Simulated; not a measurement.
**Molecular dynamics, with input and output: AlBNH5 (part 1 of 3)**

The run: molecular dynamics of AlBNH5. Method and program: RKS PBE-d4/6-31G*.

The geometry comes from this level: PBE0-D4/def2-TZVP. Figures and captions count atoms from 1; the log counts them from 0 in places.

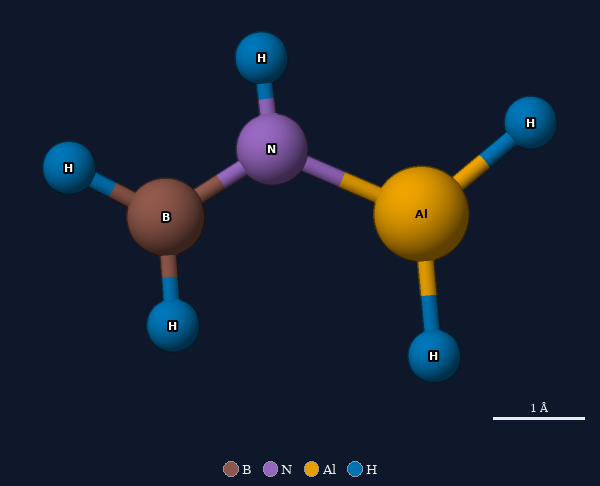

*The starting structure (ball-and-stick view, seen on its broad side). Sticks mark near contacts.*

The input
```yaml
crystal:
  periodic: [false, false, false]
  atoms:
    - {symbol: B, position_ang: [-0.740057, 0.961216, -0.693339]}
    - {symbol: N, position_ang: [-0.448598, 0.104424, 0.379443]}
    - {symbol: Al, position_ang: [0.977815, -0.996049, 0.447095]}
    - {symbol: H, position_ang: [-1.710020, 1.667497, -0.670796]}
    - {symbol: H, position_ang: [0.002591, 0.973525, -1.637240]}
    - {symbol: H, position_ang: [-1.101213, 0.127210, 1.151897]}
    - {symbol: H, position_ang: [1.974407, -1.002514, -0.774843]}
    - {symbol: H, position_ang: [1.137277, -1.892508, 1.742083]}
basis:
  gaussian: {orbitals: "6-31G*"}
hamiltonian: {xc: {name: PBE}, dispersion: d4}
md: {timestep: 0.5 fs, n_steps: 50, ensemble: nvt_nose_hoover, temperature: 1500, initial_velocities: maxwell_boltzmann, seed: 991}
```

Command:
```bash
dft run in.yaml --threads 2 --pin off --events-out ev --progress --plain --max-ram 4352MiB
```

Log
```
Functional definition: PBE
  name "PBE"
  cite "Perdew, Burke & Ernzerhof, Phys. Rev. Lett. 77, 3865 (1996) doi:10.1103/PhysRevLett.77.3865"
  parent pbe
  parameter kappa = 0.804
  parameter beta = 0.06672455060314922
  exchange = pbe_x(kappa = kappa, mu = beta*pi^2/3)
  correlation = pbe_c(beta = beta)
753 factors; their error is unknown
mean field evaluation 1: about -8829.9718 eV, gradient 6.2e1 eV
mean field evaluation 2: about -8792.2880 eV, gradient 1.2e2 eV
mean field evaluation 4: about -8838.0660 eV, gradient 3.1e0 eV
mean field evaluation 8: about -8838.1074 eV, gradient 7.3e-2 eV
mean field evaluation 16: about -8838.0729 eV, gradient 5.4e-5 eV
mean field -8838.07286816 eV, -324.7931872439 hartree, gradient 5.4e-5 eV, S^2 0.000000; 0 other end points of the search recorded, 0 dependent functions left out
the calculation of the forces begins
reference -8838.07291167 eV, -324.7931888430 hartree; 15, 15 occupied and 44, 44 virtual orbitals, 753 factors
md step     0: t =     0.00 fs  T =  1500.0 K  F+E_penalty+E_count = -8838.18888387 eV  E_kin = 1.163340 eV  conserved = -8837.02554388 eV  (24 SCF iters)
these checks for a lower state are left out or cut short: starts, cluster_reference, orbital_swaps, neighbouring_geometries, increment
753 factors; their error is unknown
mean field -8838.04591575 eV, -324.7921967611 hartree, gradient 8.1e-6 eV, S^2 0.000000; 0 other end points of the search recorded, 0 dependent functions left out
the calculation of the forces begins
reference -8838.04595934 eV, -324.7921983629 hartree; 15, 15 occupied and 44, 44 virtual orbitals, 753 factors
md step     1: t =     0.50 fs  T =  1465.6 K  F+E_penalty+E_count = -8838.16182132 eV  E_kin = 1.136636 eV  conserved = -8837.02518516 eV  (27 SCF iters, 3 dispersion substeps)
[... from here on the SCF iterations and repeated set-up lines of each step are left out, up to the last step ...]
md step     2: t =     1.00 fs  T =  1393.5 K  F+E_penalty+E_count = -8838.10516388 eV  E_kin = 1.080740 eV  conserved = -8837.02442591 eV  (28 SCF iters, 3 dispersion substeps)
md step     3: t =     1.50 fs  T =  1299.3 K  F+E_penalty+E_count = -8838.03114619 eV  E_kin = 1.007702 eV  conserved = -8837.02345107 eV  (27 SCF iters, 3 dispersion substeps)
md step     4: t =     2.00 fs  T =  1202.5 K  F+E_penalty+E_count = -8837.95512110 eV  E_kin = 0.932588 eV  conserved = -8837.02255160 eV  (27 SCF iters, 3 dispersion substeps)
md step     5: t =     2.50 fs  T =  1120.6 K  F+E_penalty+E_count = -8837.89107350 eV  E_kin = 0.869097 eV  conserved = -8837.02201388 eV  (28 SCF iters, 3 dispersion substeps)
md step     6: t =     3.00 fs  T =  1064.2 K  F+E_penalty+E_count = -8837.84729488 eV  E_kin = 0.825376 eV  conserved = -8837.02198602 eV  (27 SCF iters, 3 dispersion substeps)
md step     7: t =     3.50 fs  T =  1034.0 K  F+E_penalty+E_count = -8837.82419026 eV  E_kin = 0.801894 eV  conserved = -8837.02240213 eV  (27 SCF iters, 3 dispersion substeps)
md step     8: t =     4.00 fs  T =  1021.7 K  F+E_penalty+E_count = -8837.81527671 eV  E_kin = 0.792405 eV  conserved = -8837.02302866 eV  (27 SCF iters, 3 dispersion substeps)
md step     9: t =     4.50 fs  T =  1015.1 K  F+E_penalty+E_count = -8837.81067765 eV  E_kin = 0.787297 eV  conserved = -8837.02360108 eV  (28 SCF iters, 3 dispersion substeps)
md step    10: t =     5.00 fs  T =  1002.5 K  F+E_penalty+E_count = -8837.80112903 eV  E_kin = 0.777478 eV  conserved = -8837.02394718 eV  (27 SCF iters, 3 dispersion substeps)
md step    11: t =     5.50 fs  T =   976.1 K  F+E_penalty+E_count = -8837.78067337 eV  E_kin = 0.757029 eV  conserved = -8837.02402646 eV  (27 SCF iters, 3 dispersion substeps)
md step    12: t =     6.00 fs  T =   933.5 K  F+E_penalty+E_count = -8837.74740365 eV  E_kin = 0.723987 eV  conserved = -8837.02389513 eV  (27 SCF iters, 3 dispersion substeps)
md step    13: t =     6.50 fs  T =   876.3 K  F+E_penalty+E_count = -8837.70271460 eV  E_kin = 0.679651 eV  conserved = -8837.02364736 eV  (27 SCF iters, 3 dispersion substeps)
md step    14: t =     7.00 fs  T =   808.8 K  F+E_penalty+E_count = -8837.64991718 eV  E_kin = 0.627241 eV  conserved = -8837.02337074 eV  (28 SCF iters, 3 dispersion substeps)
md step    15: t =     7.50 fs  T =   735.7 K  F+E_penalty+E_count = -8837.59291360 eV  E_kin = 0.570603 eV  conserved = -8837.02312150 eV  (28 SCF iters, 3 dispersion substeps)
md step    16: t =     8.00 fs  T =   661.9 K  F+E_penalty+E_count = -8837.53532267 eV  E_kin = 0.513334 eV  conserved = -8837.02291781 eV  (29 SCF iters, 3 dispersion substeps)
md step    17: t =     8.50 fs  T =   591.2 K  F+E_penalty+E_count = -8837.48018869 eV  E_kin = 0.458494 eV  conserved = -8837.02274308 eV  (26 SCF iters, 3 dispersion substeps)
md step    18: t =     9.00 fs  T =   527.1 K  F+E_penalty+E_count = -8837.43021941 eV  E_kin = 0.408826 eV  conserved = -8837.02256204 eV  (29 SCF iters, 3 dispersion substeps)
md step    19: t =     9.50 fs  T =   473.5 K  F+E_penalty+E_count = -8837.38828681 eV  E_kin = 0.367224 eV  conserved = -8837.02235186 eV  (29 SCF iters, 3 dispersion substeps)
md step    20: t =    10.00 fs  T =   434.5 K  F+E_penalty+E_count = -8837.35771289 eV  E_kin = 0.336986 eV  conserved = -8837.02213647 eV  (29 SCF iters, 3 dispersion substeps)
md step    21: t =    10.50 fs  T =   414.4 K  F+E_penalty+E_count = -8837.34183362 eV  E_kin = 0.321369 eV  conserved = -8837.02199960 eV  (29 SCF iters, 3 dispersion substeps)
md step    22: t =    11.00 fs  T =   415.6 K  F+E_penalty+E_count = -8837.34269386 eV  E_kin = 0.322313 eV  conserved = -8837.02204947 eV  (28 SCF iters, 3 dispersion substeps)
md step    23: t =    11.50 fs  T =   437.0 K  F+E_penalty+E_count = -8837.35944037 eV  E_kin = 0.338915 eV  conserved = -8837.02234446 eV  (28 SCF iters, 3 dispersion substeps)
md step    24: t =    12.00 fs  T =   472.8 K  F+E_penalty+E_count = -8837.38751351 eV  E_kin = 0.366669 eV  conserved = -8837.02283505 eV  (29 SCF iters, 3 dispersion substeps)
md step    25: t =    12.50 fs  T =   513.5 K  F+E_penalty+E_count = -8837.41946560 eV  E_kin = 0.398284 eV  conserved = -8837.02337280 eV  (29 SCF iters, 3 dispersion substeps)
md step    26: t =    13.00 fs  T =   549.1 K  F+E_penalty+E_count = -8837.44725434 eV  E_kin = 0.425898 eV  conserved = -8837.02377683 eV  (28 SCF iters, 3 dispersion substeps)
md step    27: t =    13.50 fs  T =   572.2 K  F+E_penalty+E_count = -8837.46502122 eV  E_kin = 0.443792 eV  conserved = -8837.02390514 eV  (28 SCF iters, 3 dispersion substeps)
md step    28: t =    14.00 fs  T =   580.9 K  F+E_penalty+E_count = -8837.47125439 eV  E_kin = 0.450505 eV  conserved = -8837.02370185 eV  (29 SCF iters, 3 dispersion substeps)
md step    29: t =    14.50 fs  T =   579.7 K  F+E_penalty+E_count = -8837.46956990 eV  E_kin = 0.449588 eV  conserved = -8837.02322755 eV  (29 SCF iters, 3 dispersion substeps)
md step    30: t =    15.00 fs  T =   578.3 K  F+E_penalty+E_count = -8837.46765911 eV  E_kin = 0.448543 eV  conserved = -8837.02266823 eV  (29 SCF iters, 3 dispersion substeps)
md step    31: t =    15.50 fs  T =   587.9 K  F+E_penalty+E_count = -8837.47435244 eV  E_kin = 0.455939 eV  conserved = -8837.02228738 eV  (29 SCF iters, 3 dispersion substeps)
md step    32: t =    16.00 fs  T =   615.7 K  F+E_penalty+E_count = -8837.49559886 eV  E_kin = 0.477513 eV  conserved = -8837.02230767 eV  (29 SCF iters, 3 dispersion substeps)
md step    33: t =    16.50 fs  T =   661.4 K  F+E_penalty+E_count = -8837.53115269 eV  E_kin = 0.512981 eV  conserved = -8837.02277620 eV  (28 SCF iters, 3 dispersion substeps)
md step    34: t =    17.00 fs  T =   716.1 K  F+E_penalty+E_count = -8837.57388078 eV  E_kin = 0.555385 eV  conserved = -8837.02352930 eV  (28 SCF iters, 3 dispersion substeps)
md step    35: t =    17.50 fs  T =   765.2 K  F+E_penalty+E_count = -8837.61220647 eV  E_kin = 0.593432 eV  conserved = -8837.02428461 eV  (29 SCF iters, 3 dispersion substeps)
md step    36: t =    18.00 fs  T =   793.8 K  F+E_penalty+E_count = -8837.63436990 eV  E_kin = 0.615614 eV  conserved = -8837.02478184 eV  (26 SCF iters, 3 dispersion substeps)
md step    37: t =    18.50 fs  T =   791.9 K  F+E_penalty+E_count = -8837.63245592 eV  E_kin = 0.614151 eV  conserved = -8837.02487129 eV  (29 SCF iters, 3 dispersion substeps)
md step    38: t =    19.00 fs  T =   757.4 K  F+E_penalty+E_count = -8837.60481887 eV  E_kin = 0.587401 eV  conserved = -8837.02452735 eV  (29 SCF iters, 3 dispersion substeps)
md step    39: t =    19.50 fs  T =   696.7 K  F+E_penalty+E_count = -8837.55656700 eV  E_kin = 0.540364 eV  conserved = -8837.02383578 eV  (28 SCF iters, 3 dispersion substeps)
md step    40: t =    20.00 fs  T =   623.3 K  F+E_penalty+E_count = -8837.49825201 eV  E_kin = 0.483396 eV  conserved = -8837.02297839 eV  (28 SCF iters, 3 dispersion substeps)
md step    41: t =    20.50 fs  T =   553.7 K  F+E_penalty+E_count = -8837.44303305 eV  E_kin = 0.429410 eV  conserved = -8837.02219582 eV  (28 SCF iters, 3 dispersion substeps)
md step    42: t =    21.00 fs  T =   503.2 K  F+E_penalty+E_count = -8837.40294440 eV  E_kin = 0.390226 eV  conserved = -8837.02170909 eV  (28 SCF iters, 3 dispersion substeps)
md step    43: t =    21.50 fs  T =   481.3 K  F+E_penalty+E_count = -8837.38551354 eV  E_kin = 0.373286 eV  conserved = -8837.02162054 eV  (28 SCF iters, 3 dispersion substeps)
md step    44: t =    22.00 fs  T =   490.1 K  F+E_penalty+E_count = -8837.39217788 eV  E_kin = 0.380107 eV  conserved = -8837.02187392 eV  (29 SCF iters, 3 dispersion substeps)
md step    45: t =    22.50 fs  T =   524.8 K  F+E_penalty+E_count = -8837.41909094 eV  E_kin = 0.407029 eV  conserved = -8837.02230691 eV  (28 SCF iters, 3 dispersion substeps)
md step    46: t =    23.00 fs  T =   577.0 K  F+E_penalty+E_count = -8837.45954767 eV  E_kin = 0.447534 eV  conserved = -8837.02275247 eV  (29 SCF iters, 3 dispersion substeps)
md step    47: t =    23.50 fs  T =   637.9 K  F+E_penalty+E_count = -8837.50653195 eV  E_kin = 0.494719 eV  conserved = -8837.02311273 eV  (28 SCF iters, 3 dispersion substeps)
md step    48: t =    24.00 fs  T =   699.9 K  F+E_penalty+E_count = -8837.55426575 eV  E_kin = 0.542827 eV  conserved = -8837.02337049 eV  (29 SCF iters, 3 dispersion substeps)
md step    49: t =    24.50 fs  T =   757.7 K  F+E_penalty+E_count = -8837.59853804 eV  E_kin = 0.587615 eV  conserved = -8837.02356026 eV  (29 SCF iters, 3 dispersion substeps)
these checks for a lower state are left out or cut short: starts, cluster_reference, orbital_swaps, neighbouring_geometries, increment
753 factors; their error is unknown
mean field -8837.52371930 eV, -324.7730063957 hartree, gradient 1.0e-5 eV, S^2 0.000000; 0 other end points of the search recorded, 0 dependent functions left out
the calculation of the forces begins
reference -8837.52376317 eV, -324.7730080078 hartree; 15, 15 occupied and 44, 44 virtual orbitals, 753 factors
753 factors; their error is unknown
mean field evaluation 416: about -8837.5237 eV, gradient 2.7e-3 eV
mean field -8837.52371930 eV, -324.7730063957 hartree, gradient 1.1e-5 eV, S^2 0.000000; 1 other end points of the search recorded, 0 dependent functions left out
the calculation of the forces begins
reference -8837.52376317 eV, -324.7730080078 hartree; 15, 15 occupied and 44, 44 virtual orbitals, 753 factors
md step    50: t =    25.00 fs  T =   807.1 K  F+E_penalty+E_count = -8837.63623970 eV  E_kin = 0.625922 eV  conserved = -8837.02372712 eV  (27 SCF iters, 3 dispersion substeps)
```

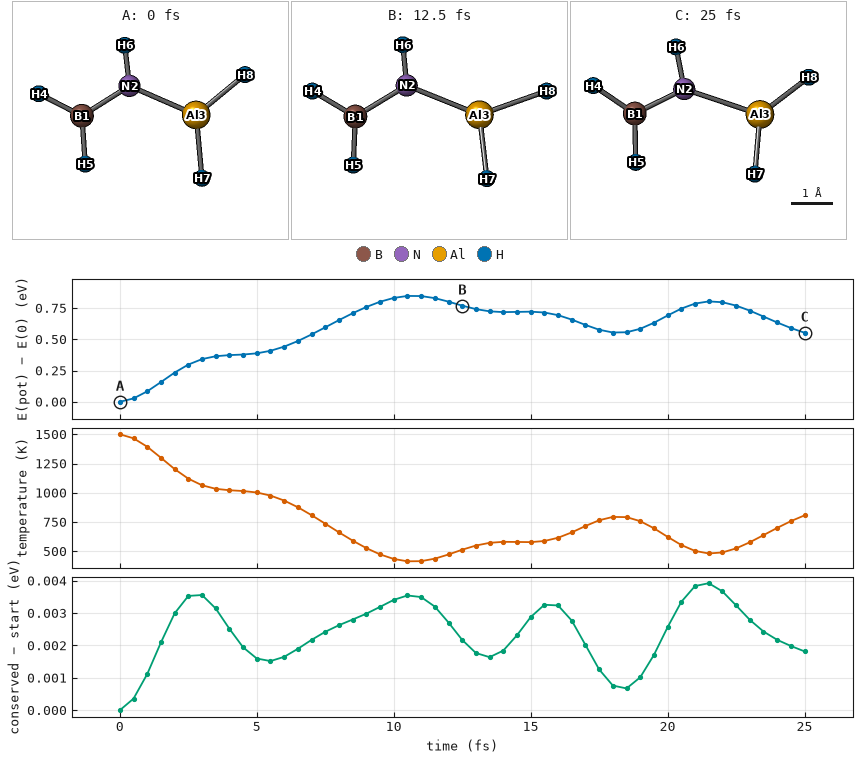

*Frames of the molecular dynamics (ball-and-stick, seen on its broad side) above the curves, on which the letters mark them.*

The trajectory kept here has 51 frames over 25 fs. The temperature starts at 1500 K, ranges from 414 to 1500 K and averages 631 K over the second half. The potential energy ends 0.553 eV above its first value. The conserved quantity stays within 0.0039 eV. After an unweighted best fit of the last frame on the first, the root-mean-square displacement is 0.22 Å.

```
Total energy: -8837.63628357 eV, -324.7771430560 hartree
Atom 0 at    -0.835461     1.086464    -0.683744 Å, force    -0.901872     0.645238    -1.959816 eV/Å
Atom 1 at    -0.476288     0.158236     0.261695 Å, force     0.117746    -1.785834     3.282103 eV/Å
Atom 2 at     1.052342    -1.080670     0.510492 Å, force    -1.731827     1.562845    -0.774672 eV/Å
Atom 3 at    -1.994691     1.603868    -0.664630 Å, force     1.144878    -0.172306     0.108877 eV/Å
Atom 4 at    -0.085388     1.186500    -1.626202 Å, force    -0.046623     0.412511    -0.156218 eV/Å
Atom 5 at    -1.231979     0.203390     1.005121 Å, force     1.088982    -0.501725    -0.456195 eV/Å
Atom 6 at     1.624882    -1.144913    -0.969497 Å, force     0.425420    -0.258669     0.095471 eV/Å
Atom 7 at     1.403235    -1.801494     1.902654 Å, force    -0.096704     0.097940    -0.139549 eV/Å
Dipole moment:     0.174855    -0.342118     0.454042 e Å
```

Trajectory as extended XYZ (Å, eV, eV/Å), 51 frames, from step=0 to step=50
```
8
Properties=species:S:1:pos:R:3:forces:R:3 step=0 time_fs=0.0 energy=-8838.18888 temperature=1500.0
B    -0.7401    0.9612   -0.6933   -0.0542   0.2440  -0.3411
N    -0.4486    0.1044    0.3794    0.0153  -0.0329   0.0368
Al    0.9778   -0.9960    0.4471    0.3007  -0.2094  -0.0238
H    -1.7100    1.6675   -0.6708   -0.1857   0.1261   0.0195
H     0.0026    0.9735   -1.6372    0.1398  -0.0066  -0.1619
H    -1.1012    0.1272    1.1519   -0.3642   0.0045   0.4446
H     1.9744   -1.0025   -0.7748    0.1389   0.0085  -0.1866
H     1.1373   -1.8925    1.7421    0.0093  -0.1340   0.2125
8
Properties=species:S:1:pos:R:3:forces:R:3 step=1 time_fs=0.5 energy=-8838.16182 temperature=1465.6
B    -0.7454    0.9673   -0.7002    0.4822  -0.2205  -0.0657
N    -0.4522    0.1058    0.3806    0.3871  -0.0058  -0.4998
Al    0.9806   -0.9984    0.4505    0.0723   0.0352  -0.2351
H    -1.6940    1.6629   -0.6706   -0.6740   0.4497   0.0285
H    -0.0007    0.9964   -1.6454    0.1181  -0.0674  -0.0891
H    -1.0937    0.1150    1.1524   -0.6408   0.0702   0.6817
H     1.9620   -1.0232   -0.7683    0.2451   0.0369  -0.3362
H     1.1626   -1.9003    1.7099    0.0101  -0.2985   0.5157
8
Properties=species:S:1:pos:R:3:forces:R:3 step=2 time_fs=1.0 energy=-8838.10516 temperature=1393.5
B    -0.7507    0.9734   -0.7071    1.0284  -0.6817   0.1809
N    -0.4558    0.1071    0.3817    0.6860   0.0236  -0.9420
Al    0.9834   -1.0007    0.4538   -0.1516   0.2831  -0.4449
H    -1.6795    1.6595   -0.6703   -1.1688   0.7821   0.0435
H    -0.0036    1.0192   -1.6538    0.0895  -0.1281  -0.0109
H    -1.0878    0.1029    1.1545   -0.8459   0.1264   0.8411
H     1.9502   -1.0438   -0.7626    0.3427   0.0631  -0.4802
H     1.1879   -1.9087    1.6789    0.0198  -0.4683   0.8124
8
Properties=species:S:1:pos:R:3:forces:R:3 step=3 time_fs=1.5 energy=-8838.03115 temperature=1299.3
B    -0.7557    0.9793   -0.7139    1.5297  -1.1005   0.4001
N    -0.4593    0.1084    0.3826    0.8827   0.0500  -1.2482
Al    0.9862   -1.0030    0.4572   -0.3628   0.5202  -0.6418
H    -1.6679    1.6579   -0.6699   -1.6185   1.0856   0.0629
H    -0.0064    1.0416   -1.6621    0.0570  -0.1883   0.0684
H    -1.0839    0.0912    1.1586   -0.9502   0.1764   0.8850
H     1.9392   -1.0642   -0.7581    0.4262   0.0872  -0.6110
H     1.2133   -1.9183    1.6499    0.0359  -0.6307   1.0847
```

Cost: the run behind this (8 atoms in its input) took 36 s on 2 threads of Arm Neoverse V2. The host was shared, and the program was a development build.
